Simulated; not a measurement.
**AlLiH₂ (singlet): correlated methods under varied settings at distance Al1–H3 = 3.066 Å**

Aim: run AlLiH₂ (singlet) at one geometry under a spread of methods and options, and see what each costs and gives.

The runs use an electronic-structure code, Gaussian basis; the settings change from run to run.

52 further runs of the same task are left out: 33 for a known fault of the program, 12 that didn't finish, 7 set aside as unsound or not needed. Runs told in other sessions of the task aren't counted.

**1. The geometry**

The geometry derives from a PBE0/def2-TZVP stationary point (not a proven minimum). One bond is set to the value named and the two fragments are kept rigid.

4 atoms, charge 0, spin multiplicity 1.

Atoms are counted from 1 here; the program's logs count them from 0.

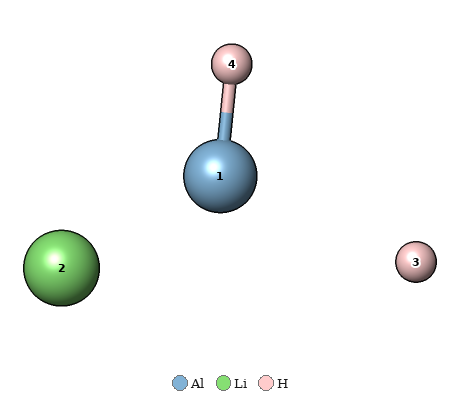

The structure; aluminium light blue, lithium green, hydrogen pink; atoms are numbered from 1 in the order of the file.

Geometry (Å):

```mol
AlH2Li
  3D, bonds by distance, orders not assigned

  4  1  0  0  0  0  0  0  0  0999 V2000
    0.0000   -0.0328    0.4323 Al  0  0
    0.0000   -0.0328   -2.2065 Li  0  0
    0.0000    2.4456    2.2372 H   0  0
    0.0000   -1.3407    1.3847 H   0  0
  1  4  8  0
M  END
```

**2. CCSDT on RHF/def2-SVP**

File in.yaml:

```yaml
crystal:
  periodic: [false, false, false]
  atoms:
    - {symbol: Al, position_ang: [0.000000, -0.032831, 0.432320]}
    - {symbol: Li, position_ang: [0.000000, -0.032831, -2.206502]}
    - {symbol: H, position_ang: [0.000000, 2.445638, 2.237187]}
    - {symbol: H, position_ang: [0.000000, -1.340693, 1.384729]}
basis:
  gaussian: {orbitals: def2-SVP}
magnetization: {spin_polarized: false}
correlation: {method: ccsdt, electrons: outside_noble_gas}
```

On the command line:

```bash
dft run in.yaml --threads 1 --pin off --events-out ev --progress --plain --max-ram 2393MiB
```

What it wrote (excerpt; [...] marks lines left out):

```text
Functional definition: HF
  name "HF"
  cite "Fock, Z. Phys. 61, 126 (1930) doi:10.1007/BF01340294"
  parent pbe
[...]
652 factors; integrals over basis functions are off by at most 1.9e-7 eV
[...]
mean field -6810.82019432 eV, -250.2930256014 hartree, gradient 7.1e-6 eV, S^2 0.000000; 0 other end points of the search recorded, 0 dependent functions left out; unrestricted orbitals would lower it
6 core orbitals not correlated: weight in the atoms' cores, before any rotation towards them, 1.000 or more for the frozen orbitals, at most 0.000 for the correlated occupied ones
reference -6810.82019432 eV, -250.2930256014 hartree; 3, 3 occupied and 28, 28 virtual orbitals, 652 factors
second order -2.08781627 eV of doubles, -0.00000000 eV of singles
cycle   1  -2.58584178 eV  change   -5.0e-1 eV  update   1.1e-1
[...]
cycle  22  -3.21761491 eV  change   -5.7e-7 eV  update   3.7e-7
Total energy: -6814.03780923 eV, -250.4112707685 hartree
```

Wall time 1.7 s (1 thread of Arm Neoverse N1, shared host).

From the report: correlation -3.2176 eV; T1 0.072; largest double amplitude 0.18.

**3. CASCI(2,4)/6-31G**

Changes to in.yaml since step 2:

```diff
@@ -8,4 +8,3 @@
 basis:
-  gaussian: {orbitals: def2-SVP}
-magnetization: {spin_polarized: false}
-correlation: {method: ccsdt, electrons: outside_noble_gas}
+  gaussian: {orbitals: 6-31G}
+correlation: {active_space: {window: {electrons: 2, orbitals: 4}, fixed_orbitals: true}}
```

Same command.

What it wrote:

```text
Functional definition: HF
  name "HF"
  cite "Fock, Z. Phys. 61, 126 (1930) doi:10.1007/BF01340294"
  parent pbe
  exchange = exact_x
  correlation = 0
328 factors; integrals over basis functions are off by at most 1.9e-4 eV
mean field evaluation 1: about -6810.9280 eV, gradient 1.1e1 eV
mean field evaluation 2: about -6810.9330 eV, gradient 1.1e1 eV
mean field evaluation 4: about -6812.2715 eV, gradient 1.0e0 eV
mean field evaluation 8: about -6812.2900 eV, gradient 1.9e-3 eV
mean field evaluation 16: about -6803.0942 eV, gradient 1.1e1 eV
mean field evaluation 32: about -6811.5192 eV, gradient 7.6e0 eV
mean field -6812.28996934 eV, -250.3470388374 hartree, gradient 2.5e-6 eV, S^2 0.000000; 3 other end points of the search recorded, 0 dependent functions left out
reference -6812.28996934 eV, -250.3470388374 hartree; 9, 9 occupied and 17, 17 virtual orbitals, 328 factors
state -6812.33024532 eV, -250.3485189524 hartree
Total energy: -6812.33024532 eV, -250.3485189524 hartree
```

It took 0.3 s on 1 thread of Arm Neoverse N1, shared host.

From the report: 10 determinants; active occupations 1.99, 0.01, 0.00, 0.00.

**4. MRCISD+Q(4,2)/6-31G**

Changes to in.yaml since step 3:

```diff
@@ -9,2 +9,2 @@
   gaussian: {orbitals: 6-31G}
-correlation: {active_space: {window: {electrons: 2, orbitals: 4}, fixed_orbitals: true}}
+correlation: {method: fic_mrcisd_q, electrons: outside_noble_gas, active_space: {window: {electrons: 4, orbitals: 2}}}
```

The command is unchanged.

What it wrote (excerpt; [...] marks lines left out):

```text
Functional definition: HF
  name "HF"
  cite "Fock, Z. Phys. 61, 126 (1930) doi:10.1007/BF01340294"
  parent pbe
[...]
328 factors; integrals over basis functions are off by at most 1.9e-4 eV
[...]
mean field -6812.28996934 eV, -250.3470388374 hartree, gradient 2.5e-6 eV, S^2 0.000000; 3 other end points of the search recorded, 0 dependent functions left out; unrestricted orbitals would lower it
reference -6812.28996934 eV, -250.3470388374 hartree; 9, 9 occupied and 17, 17 virtual orbitals, 328 factors
state -6812.28996934 eV, -250.3470388374 hartree
contracted CI cycle   1: correlation 0.00000000 eV, 0.0000000000 hartree, residual 7.29e0 eV
contracted CI cycle   2: correlation -1.85507931 eV, -0.0681729074 hartree, residual 2.16e0 eV
contracted CI cycle   3: correlation -2.14690344 eV, -0.0788972461 hartree, residual 1.09e0 eV
contracted CI cycle   4: correlation -2.20481523 eV, -0.0810254653 hartree, residual 4.47e-1 eV
contracted CI cycle   5: correlation -2.21367491 eV, -0.0813510523 hartree, residual 2.08e-1 eV
contracted CI cycle   6: correlation -2.21577028 eV, -0.0814280560 hartree, residual 1.11e-1 eV
contracted CI cycle   7: correlation -2.21635856 eV, -0.0814496746 hartree, residual 5.84e-2 eV
contracted CI cycle   8: correlation -2.21652986 eV, -0.0814559700 hartree, residual 3.15e-2 eV
contracted CI cycle   9: correlation -2.21657292 eV, -0.0814575523 hartree, residual 1.59e-2 eV
contracted CI cycle  10: correlation -2.21658357 eV, -0.0814579436 hartree, residual 7.08e-3 eV
contracted CI cycle  11: correlation -2.21658580 eV, -0.0814580259 hartree, residual 3.42e-3 eV
contracted CI cycle  12: correlation -2.21658634 eV, -0.0814580455 hartree, residual 1.71e-3 eV
contracted CI cycle  13: correlation -2.21658647 eV, -0.0814580501 hartree, residual 7.12e-4 eV
state -6812.28996934 eV, -250.3470388374 hartree; corrected -6814.94269381 eV, -250.4445246635 hartree
WARN: 2 active orbitals are nearly empty or full. The corrections depend on them more than the energy does, and are more stable in an active space without them
Total energy: -6814.94269381 eV, -250.4445246635 hartree
```

It took 0.75 s on 1 thread of Arm Neoverse N1, shared host.

From the report: 1 determinant; active occupations 2.00, 2.00. The report marks this result as in doubt.

**5. BCCD on RHF/STO-3G**

Changes to in.yaml since step 4:

```diff
@@ -8,3 +8,5 @@
 basis:
-  gaussian: {orbitals: 6-31G}
-correlation: {method: fic_mrcisd_q, electrons: outside_noble_gas, active_space: {window: {electrons: 4, orbitals: 2}}}
+  gaussian: {orbitals: STO-3G, fitting: {mean_field: def2-universal-jkfit}}
+magnetization: {spin_polarized: false}
+correlation: {method: bccd, electrons: outside_noble_gas}
+scf: {lower_state_search: off}
```

Same command.

What it wrote (excerpt; [...] marks lines left out):

```text
Functional definition: HF
  name "HF"
  cite "Fock, Z. Phys. 61, 126 (1930) doi:10.1007/BF01340294"
  parent pbe
[...]
215 factors; integrals over basis functions are off by at most 7.7e-3 eV
[...]
mean field -6727.32412485 eV, -247.2246016443 hartree, gradient 2.3e-6 eV, S^2 0.000000; 0 other end points of the search recorded, 0 dependent functions left out
6 core orbitals not correlated: weight in the atoms' cores, before any rotation towards them, 0.999 or more for the frozen orbitals, at most 0.000 for the correlated occupied ones
reference -6727.32412485 eV, -247.2246016443 hartree; 3, 3 occupied and 7, 7 virtual orbitals, 215 factors
second order -2.74908716 eV of doubles, -0.00000000 eV of singles
cycle   1  -2.92398111 eV  change   -9.8e-1 eV  update   2.3e-1
[...]
cycle  41  -4.76869486 eV  change    7.3e-7 eV  update   2.0e-6
WARN: these amplitudes may be one of several solutions (largest doubles amplitude 0.78, level shift 4.44 eV)
Total energy: -6732.09281972 eV, -247.3998479481 hartree
Checks for a lower state left out: stability, starts, cluster_reference, orbital_swaps, neighbouring_geometries, increment
```

It took 0.3 s on 1 thread of Arm Neoverse N1, shared host.

From the report: correlation -4.7687 eV; largest double amplitude 0.78. The report flags that the cluster equations may have other roots.

**6. MRCISD+Q(relaxed)(4,6)/6-31G**

File in.yaml:

```yaml
crystal:
  periodic: [false, false, false]
  atoms:
    - {symbol: Al, position_ang: [0.000000, -0.032831, 0.432320]}
    - {symbol: Li, position_ang: [0.000000, -0.032831, -2.206502]}
    - {symbol: H, position_ang: [0.000000, 2.445638, 2.237187]}
    - {symbol: H, position_ang: [0.000000, -1.340693, 1.384729]}
basis:
  gaussian: {orbitals: 6-31G, fitting: {mean_field: def2-universal-jkfit}}
correlation: {method: fic_mrcisd_q_relaxed, electrons: outside_noble_gas, active_space: {window: {electrons: 4, orbitals: 6}}}
```

The command is unchanged.

What it wrote (excerpt; [...] marks lines left out):

```text
Functional definition: HF
  name "HF"
  cite "Fock, Z. Phys. 61, 126 (1930) doi:10.1007/BF01340294"
  parent pbe
[...]
215 factors; integrals over basis functions are off by at most 1.7e-1 eV
[...]
mean field -6812.29116411 eV, -250.3470827444 hartree, gradient 1.5e-6 eV, S^2 0.000000; 3 other end points of the search recorded, 0 dependent functions left out; unrestricted orbitals would lower it
reference -6812.29116411 eV, -250.3470827444 hartree; 9, 9 occupied and 17, 17 virtual orbitals, 215 factors
state -6813.94695597 eV, -250.4079319726 hartree
contracted CI cycle   1: correlation -0.00000000 eV, -0.0000000000 hartree, residual 5.24e0 eV
contracted CI cycle   2: correlation -0.77281982 eV, -0.0284006047 hartree, residual 1.17e0 eV
contracted CI cycle   3: correlation -0.82637073 eV, -0.0303685641 hartree, residual 5.52e-1 eV
contracted CI cycle   4: correlation -0.83566865 eV, -0.0307102564 hartree, residual 2.73e-1 eV
contracted CI cycle   5: correlation -0.83830126 eV, -0.0308070029 hartree, residual 1.17e-1 eV
contracted CI cycle   6: correlation -0.83889262 eV, -0.0308287351 hartree, residual 6.31e-2 eV
contracted CI cycle   7: correlation -0.83904495 eV, -0.0308343333 hartree, residual 3.35e-2 eV
contracted CI cycle   8: correlation -0.83909244 eV, -0.0308360784 hartree, residual 1.95e-2 eV
contracted CI cycle   9: correlation -0.83910765 eV, -0.0308366373 hartree, residual 1.03e-2 eV
contracted CI cycle  10: correlation -0.83911252 eV, -0.0308368165 hartree, residual 5.48e-3 eV
contracted CI cycle  11: correlation -0.83911396 eV, -0.0308368693 hartree, residual 2.90e-3 eV
contracted CI cycle  12: correlation -0.83911429 eV, -0.0308368814 hartree, residual 1.40e-3 eV
contracted CI cycle  13: correlation -0.83911438 eV, -0.0308368846 hartree, residual 6.58e-4 eV
state -6813.94695597 eV, -250.4079319726 hartree; corrected -6814.81815269 eV, -250.4399478616 hartree
Total energy: -6814.81815269 eV, -250.4399478616 hartree
```

Run time: 2.3 s. Hardware: 1 thread of Arm Neoverse N1, shared host.

From the report: 125 determinants; active occupations 1.95, 1.71, 0.29, 0.03, 0.02, 0.01.

**7. CCSDT(Q) on RHF/6-31G**

File in.yaml:

```yaml
crystal:
  periodic: [false, false, false]
  atoms:
    - {symbol: Al, position_ang: [0.000000, -0.032831, 0.432320]}
    - {symbol: Li, position_ang: [0.000000, -0.032831, -2.206502]}
    - {symbol: H, position_ang: [0.000000, 2.445638, 2.237187]}
    - {symbol: H, position_ang: [0.000000, -1.340693, 1.384729]}
basis:
  gaussian: {orbitals: 6-31G}
magnetization: {spin_polarized: false}
correlation: {method: ccsdt_q, electrons: outside_noble_gas}
scf: {lower_state_search: off}
```

Launched as before.

What it wrote (excerpt; [...] marks lines left out):

```text
Functional definition: HF
  name "HF"
  cite "Fock, Z. Phys. 61, 126 (1930) doi:10.1007/BF01340294"
  parent pbe
[...]
534 factors; integrals over basis functions are off by at most 2.0e-7 eV
[...]
mean field -6812.28995758 eV, -250.3470384051 hartree, gradient 2.6e-6 eV, S^2 0.000000; 0 other end points of the search recorded, 0 dependent functions left out
6 core orbitals not correlated: weight in the atoms' cores, before any rotation towards them, 1.000 or more for the frozen orbitals, at most 0.000 for the correlated occupied ones
reference -6812.28995758 eV, -250.3470384051 hartree; 3, 3 occupied and 17, 17 virtual orbitals, 534 factors
second order -1.43049642 eV of doubles, -0.00000000 eV of singles
cycle   1  -1.87926646 eV  change   -4.5e-1 eV  update   1.2e-1
[...]
cycle  22  -2.51273671 eV  change   -3.0e-7 eV  update   3.5e-7
perturbative correction -0.00602058 eV, -0.0002212524 hartree
Total energy: -6814.80871487 eV, -250.4396010282 hartree
Checks for a lower state left out: stability, starts, cluster_reference, orbital_swaps, neighbouring_geometries, increment
```

It took 0.97 s on 1 thread of Arm Neoverse N1, shared host.

From the report: correlation -2.5188 eV; T1 0.078; largest double amplitude 0.15.

**8. All runs side by side**

Where basis and cores are those of an earlier FCI/6-31G run (-6814.8102 eV), and the records show the same count of frozen orbitals and kind of state, the miss against it is given; a blank cell means that this couldn't be shown. † marks a result that the program doubts.

```
                       level         correlated  functions  energy (eV)  from FCI (meV)    time
       CCSDT on RHF/def2-SVP  outside noble gas         37   -6814.0378                   1.7 s
            CASCI(2,4)/6-31G                            26   -6812.3302          2480.0   0.3 s
       MRCISD+Q(4,2)/6-31G †  outside noble gas         26   -6814.9427          -132.5  0.75 s
        BCCD on RHF/STO-3G †  outside noble gas         16   -6732.0928                   0.3 s
MRCISD+Q(relaxed)(4,6)/6-31G  outside noble gas         26   -6814.8182            -7.9   2.3 s
       CCSDT(Q) on RHF/6-31G  outside noble gas         26   -6814.8087             1.5  0.97 s
```

**9. Results**

| quantity | value |
| --- | --- |
| runs | 6 |
| quickest | CASCI(2,4)/6-31G, 0.3 s |
| slowest | MRCISD+Q(relaxed)(4,6)/6-31G, 2.3 s |

**Reading.** Total energies in different bases, with other cores or another treatment of relativity can't be set against each other. MRCISD+Q(relaxed)(4,6)/6-31G took 8 times as long as CASCI(2,4)/6-31G; the jobs differ in more than the method. Among the correlated runs with a miss given, it spans -132 to +2 meV. Hartree-Fock, CASSCF and CASCI lack dynamic correlation by design.
